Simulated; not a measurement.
# Run report: Ge₄O₅, single-point calculation

System: Ge₄O₅.
Method: RKS r2SCAN/STO-3G.

Some settings of this run were made unusual or wrong on purpose. The geometry comes from this level: PBE-D4/def2-SVP.

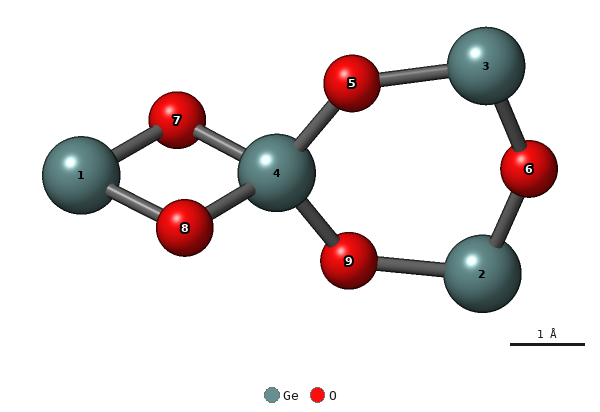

**Figure 1.** The structure as given in the input (ball-and-stick view, seen at a tilt; atoms are numbered from 1 in the order of the input). Sticks mark near contacts.

Input file:
```yaml
crystal:
  periodic: [false, false, false]
  atoms:
    - {symbol: Ge, position_ang: [-1.945867, -0.650328, -2.580331]}
    - {symbol: Ge, position_ang: [2.512254, -0.556906, 1.014800]}
    - {symbol: Ge, position_ang: [0.056655, 1.419732, 2.374941]}
    - {symbol: Ge, position_ang: [-0.385035, -0.131035, -0.502392]}
    - {symbol: O, position_ang: [-0.842533, 0.906575, 0.864686]}
    - {symbol: O, position_ang: [1.647916, 0.559171, 2.165378]}
    - {symbol: O, position_ang: [-0.675634, 0.627528, -2.128376]}
    - {symbol: O, position_ang: [-1.624235, -1.396507, -0.910048]}
    - {symbol: O, position_ang: [1.256479, -0.778240, -0.298668]}
basis:
  gaussian: {orbitals: STO-3G, final_grid: {core_spheres: 1, valence_spheres: 1, degree: 3}}
hamiltonian: {xc: {name: r2SCAN}}
```

Launch command:
```bash
dft run in.yaml --threads 4 --pin off --events-out ev --progress --plain --max-ram 4787MiB
```

Output:
```
Functional definition: r2SCAN
  name "r2SCAN"
  cite "Furness, Kaplan, Ning, Perdew & Sun, J. Phys. Chem. Lett. 11, 8208 (2020) doi:10.1021/acs.jpclett.0c02405"
  cite "Furness, Kaplan, Ning, Perdew & Sun, J. Phys. Chem. Lett. 11, 9248 (2020) doi:10.1021/acs.jpclett.0c03077"
  parent r2scan
  parameter k0 = 0.174
  parameter k1 = 0.065
  parameter a1 = 4.9479
  exchange = r2scan_x(k0 = k0, k1 = k1, a1 = a1)
  correlation = r2scan_c
1119 factors; integrals over basis functions are off by at most 2.6e-5 eV
mean field evaluation 1: about -233248.5640 eV, gradient 3.5e2 eV
mean field evaluation 2: about -233249.8957 eV, gradient 2.3e2 eV
mean field evaluation 4: about -233157.8758 eV, gradient 2.1e2 eV
mean field evaluation 8: about -233354.5827 eV, gradient 2.7e2 eV
mean field evaluation 16: about -233878.3563 eV, gradient 1.1e2 eV
mean field evaluation 32: about -233895.5621 eV, gradient 1.5e0 eV
mean field evaluation 64: about -233851.3919 eV, gradient 1.4e2 eV
mean field evaluation 96: about -233892.7456 eV, gradient 4.6e1 eV
mean field evaluation 128: about -233890.3567 eV, gradient 2.7e1 eV
mean field evaluation 160: about -233895.4293 eV, gradient 4.4e0 eV
mean field evaluation 192: about -233895.0186 eV, gradient 1.3e1 eV
mean field evaluation 224: about -233895.5288 eV, gradient 2.4e0 eV
mean field evaluation 256: about -233895.4963 eV, gradient 5.0e0 eV
mean field evaluation 288: about -233878.6918 eV, gradient 7.7e1 eV
mean field evaluation 320: about -233895.6481 eV, gradient 1.7e0 eV
mean field evaluation 352: about -233893.4920 eV, gradient 4.4e1 eV
mean field evaluation 384: about -233894.6129 eV, gradient 8.1e0 eV
mean field evaluation 416: about -233895.1873 eV, gradient 1.7e1 eV
mean field evaluation 448: about -233895.5993 eV, gradient 1.7e0 eV
mean field evaluation 480: about -233895.5776 eV, gradient 1.0e0 eV
mean field evaluation 512: about -233895.5480 eV, gradient 7.4e0 eV
mean field evaluation 544: about -233895.5052 eV, gradient 7.3e0 eV
mean field evaluation 576: about -233892.0852 eV, gradient 4.0e1 eV
mean field evaluation 608: about -233895.6023 eV, gradient 3.9e-1 eV
mean field evaluation 640: about -233893.3482 eV, gradient 5.0e1 eV
mean field evaluation 672: about -233895.6010 eV, gradient 1.5e-1 eV
mean field -233895.67117736 eV, -8595.5073755877 hartree, gradient 3.0e-6 eV, S^2 0.000000; 30 other end points of the search recorded, 0 dependent functions left out
reference -233895.67118778 eV, -8595.5073759707 hartree; 84, 84 occupied and 13, 13 virtual orbitals, 1119 factors
Total energy: -233895.67118778 eV, -8595.5073759707 hartree
```

Outcome:

```csv
quantity,value
outcome,converged
total energy,−233895.6712 eV
SCF solution under orbital rotations,stable
hardware,"4 threads of Arm Neoverse V2, 23 GiB of memory available, shared host"
wall time,37 s (CPU time 2.1 min)
peak memory,0.16 GiB
```

Diagnosis:

This input holds a deliberate fault: grid. The program still converged, but the numbers can't be taken as results for the intended system.
